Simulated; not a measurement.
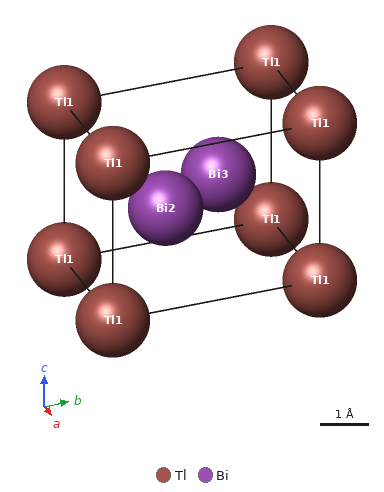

**Figure 1.** The structure (spheres-only view of the cell of the calculation, seen slightly off an axis; atoms are numbered from 1 in the order of the input).

TlBi2: single-point calculation

TlBi2 (P6/mmm, 3 atoms in the cell), computed with DFT PBE, scalar-relativistic, plane waves, PAW, no spin polarisation.

The structure derives from a Materials Project entry. It belongs to a series of runs on one base structure; here: as before, with the keys of group mesh set back to the reference's. Figures and captions count atoms from 1; the log counts them from 0 in places.

**The program's output**
```
Engine: dft, x86_64-unknown-linux-gnu
Pseudopotentials: kind: paw
Pseudopotential: Tl, paw, valence charge 13, recommended cutoff 420 eV (normal), Tl.paw
Pseudopotential: Bi, paw, valence charge 15, recommended cutoff 420 eV (normal), Bi.paw
Functional definition: PBE
  parameter kappa = 0.804
  parameter beta = 0.06672455060314922
  exchange = pbe_x(kappa = kappa, mu = beta*pi^2/3)
  correlation = pbe_c(beta = beta)
Crystal: 3 atoms, lattice volume = 95.781 Å³
Basis set: ecut = 420 eV, 1883 PW (Γ), exchange–correlation on 80×80×48 points (8 copies of the dense FFT grid, shifted against one another)
Bands: 26, of which v1, the nominal top of the filled ones, is band 22 counted from 1 (21 counted from 0)
Symmetry: 24 space group operations
Space group: P6/mmm (ITA 191), of the structure as read, at distance tolerance 4.6e-5 Å
k-points: 9 of 36
Non-local potential: Tl, projectors of the file, l = 0: 2, l = 1: 2, l = 2: 2, l = 3: 1
Non-local potential: Bi, projectors of the file, l = 0: 2, l = 1: 2, l = 2: 2, l = 3: 2
PAW form: soft (Blöchl's): semilocal exchange-correlation on the pseudo side does not see the compensation charge
PAW one-centre angular grid: Tl, 590 points (default); XC on 64 Gauss nodes
PAW one-centre angular grid: Bi, 590 points (default); XC on 64 Gauss nodes
Initial density: superposition of atomic densities (neutral atoms: chi_scale 0, normalization atom), corrected by the library's trained network
Initial wavefunctions: pseudopotential atomic-orbital guess
Functional: x = pbe(κ = 0.804, μ = 0.2195149727645171), c = pbe(β = 0.06672455060314922)
SCF iter   1: F=—  HF=-36237.349922 eV  |F-HF|=—  |Δ(HF+E_count)|=         —  Δρ=2.16e-3  dr2=1.06e-2  ethr=1.77e-3  ⟨swp⟩=6.4  Hψ=1100  notcnv=0
preconditioner: auto → Resta (q_TF=auto, 2.387 Å⁻¹)  ε∞=3.0  [insulator: Δε(μ)=0.388 eV  Ē_g=17.469 eV  σ=0.100 eV  W_gap=0.75  n_scr=26 (ndim 8)  ℏωp=24.9 eV  f_vac=0.000  D(μ)=3.00/eV (n_scr^D=26)  ε∞_Penn≈3.0]
SCF iter   2: F=—  HF=-36237.345764 eV  |F-HF|=—  |Δ(HF+E_count)|=   4.16e-3  Δρ=1.15e-3  dr2=2.72e-3  ethr=2.47e-5  ⟨swp⟩=2.2  Hψ=494  notcnv=0
SCF iter   3: F=—  HF=-36237.344896 eV  |F-HF|=—  |Δ(HF+E_count)|=   8.68e-4  Δρ=3.43e-4  dr2=1.37e-4  ethr=6.33e-6  ⟨swp⟩=2.0  Hψ=317  notcnv=0
SCF iter   4: F=—  HF=-36237.344867 eV  |F-HF|=—  |Δ(HF+E_count)|=   2.90e-5  Δρ=1.06e-4  dr2=8.91e-6  ethr=3.19e-7  ⟨swp⟩=2.0  Hψ=429  notcnv=0
SCF iter   5: F=—  HF=-36237.344872 eV  |F-HF|=—  |Δ(HF+E_count)|=   4.97e-6  Δρ=2.33e-5  dr2=4.89e-7  ethr=2.07e-8  ⟨swp⟩=2.0  Hψ=419  notcnv=0
SCF iter   6: F=-36237.344872 eV  HF=-36237.344872 eV  |F-HF|=1.36e-8  |Δ(HF+E_count)|=   1.13e-8  Δρ=6.05e-6  dr2=2.63e-8  ethr=2.33e-10  ⟨swp⟩=7.1  Hψ=1142  notcnv=0
SCF 1 converged in 6 iterations: F = -36237.344872 eV  dr2 = 2.63e-8
  greatest PAW one-centre occupation: 0.988 electrons in one spin orbital (limit 2), on the Bi atom at site 2 (counted from 0), in its partial waves of l = 2
SCF converged after 6 iterations
Free energy (F): -36237.344872 eV
Harris-Foulkes:  -36237.344872 eV  (|F-HF|=1.36e-8)
Internal energy: -36237.329892 eV  (E = F + TS)
E sigma→0 (E₀):  -36237.337382 eV
Entropy (-TS):   -0.014980 eV (-4.993 meV/atom)
Fermi energy:    10.701362 eV
--- Per-component energies (eV) ---
  E_band       = -187.854422
  E_kinetic    = 936.937334
  E_local      = -3809.068388  (includes V_loc(G=0)·N_el)
  E_nonlocal   = 1436.480261
  E_hartree    = 1260.900475
  E_xc         = -533.476920
  E_vxc        = -430.727685  (∫ρ·V_xc dr)
  E_paw        = -31489.402190  (= ΣΔE_a)
  E_vpaw       = -843.283743  (= ΣTr[D̂ρ^β])
  E_aug_tail   = -0.000831  (compensation charges beyond the density's cutoff)
  E_ewald      = -4039.699632
  E_smearing   = -0.014980  (= −TS)
  E_closure    = -0.000000  (closes the sum)
  Σ components = -36237.344872   (vs F -36237.344872, Δ=0.00e0)
--- Forces (eV/Å), atoms counted from 1 ---
  atom   1  Tl     0.00000000     0.00000000     0.00000000
  atom   2  Bi     0.00000000    -0.00000000     0.00000000
  atom   3  Bi    -0.00000000     0.00000000     0.00000000
  max |Σ_I F_I| component: 1.05e-30 eV/Å
--- Stress (GPa, compression-positive) ---
       -0.263027       0.000000       0.000000
        0.000000      -0.263027       0.000000
        0.000000       0.000000       2.469446
  P = ⅓ Tr σ = 0.6478 GPa (6.478 kbar)
--- Band table (eV; the first three rows and the last of 9) ---
  k-point 0: bands = ["-12.4126", "-12.3690", "-12.3690", "-12.3126", "-12.2863", "-12.2863", "-12.2678", "-12.2678", "-12.2177", "-12.2177", "-2.2203", "-1.2355", "-0.9499", "-0.9499", "-0.8126", "-0.8126", "0.7273", "4.5327", "7.4428", "7.4428", "8.7219", "8.7219", "12.8231", "15.9610", "17.0869", "17.0869"]
  k-point 1: bands = ["-12.3659", "-12.3659", "-12.3218", "-12.3010", "-12.3010", "-12.2835", "-12.2835", "-12.2455", "-12.2455", "-12.2139", "-1.5696", "-0.9445", "-0.9360", "-0.9360", "-0.9237", "-0.9237", "1.3273", "4.9037", "8.0461", "8.0461", "9.0345", "9.6858", "9.6858", "11.7141", "14.2593", "15.8426"]
  k-point 2: bands = ["-12.3626", "-12.3626", "-12.3341", "-12.3341", "-12.2803", "-12.2803", "-12.2735", "-12.2735", "-12.2309", "-12.1145", "-1.0535", "-1.0535", "-0.8978", "-0.8978", "-0.7024", "-0.5477", "2.2047", "4.4743", "8.5549", "8.8747", "8.8747", "8.8932", "10.2532", "12.0249", "12.0249", "12.6293"]
  k-point 8: bands = ["-12.4228", "-12.3429", "-12.3429", "-12.3420", "-12.3041", "-12.3041", "-12.2660", "-12.2169", "-12.1501", "-12.1501", "-1.1275", "-1.1275", "-0.9008", "-0.9008", "-0.6842", "0.6962", "0.6962", "5.7796", "6.9185", "6.9982", "6.9982", "11.1094", "11.1094", "11.8380", "13.7949", "13.7949"]
```

This output came from the following input.

**The input**
```yaml
crystal:
  lattice:
    - [5.7086645028, 0.0, 0.0]
    - [-2.8543322514, 4.9438484811, 0.0]
    - [0.0, 0.0, 3.39375558]
  atoms:
    - { symbol: Tl, position: [0.0, 0.0, 0.0] }
    - { symbol: Bi, position: [0.6666666667, 0.3333333333, 0.5] }
    - { symbol: Bi, position: [0.3333333333, 0.6666666667, 0.5] }
basis:
  ecutwfc: 420
  ecutrho_ratio: 4
kpoints:
  mp_grid: { grid: [3, 3, 4] }
hamiltonian:
  xc: pbe
scf:
  occupations: { method: gaussian, width: 0.1 }
  max_iter: 71
output:
  forces: true
  stress: true
  eigenvalues: true
```

Launch command:
```bash
dft run input.yaml --threads 1 --pin off --max-ram 1331MiB --backend cpu --events-out ev --progress --plain --runs-dir out
```

**Key numbers**

| quantity | value |
| --- | --- |
| outcome | converged |
| space group (tolerance 0.01 Å) | P6/mmm (191) |
| electrons treated | 43 |
| free energy | −36237.3449 eV |
| Fermi energy | 10.701 eV |
| gap on the k-point mesh | none (metallic) |
| pressure | 0.65 GPa |
| largest force (length of the vector) | under 0.001 eV/Å |
| hardware | 1 thread of an x86-64 CPU, shared host |
| wall time | 3.5 s |
| peak memory | 0.35 GiB |

Spin–orbit coupling is left out, which matters for Bi and Tl.
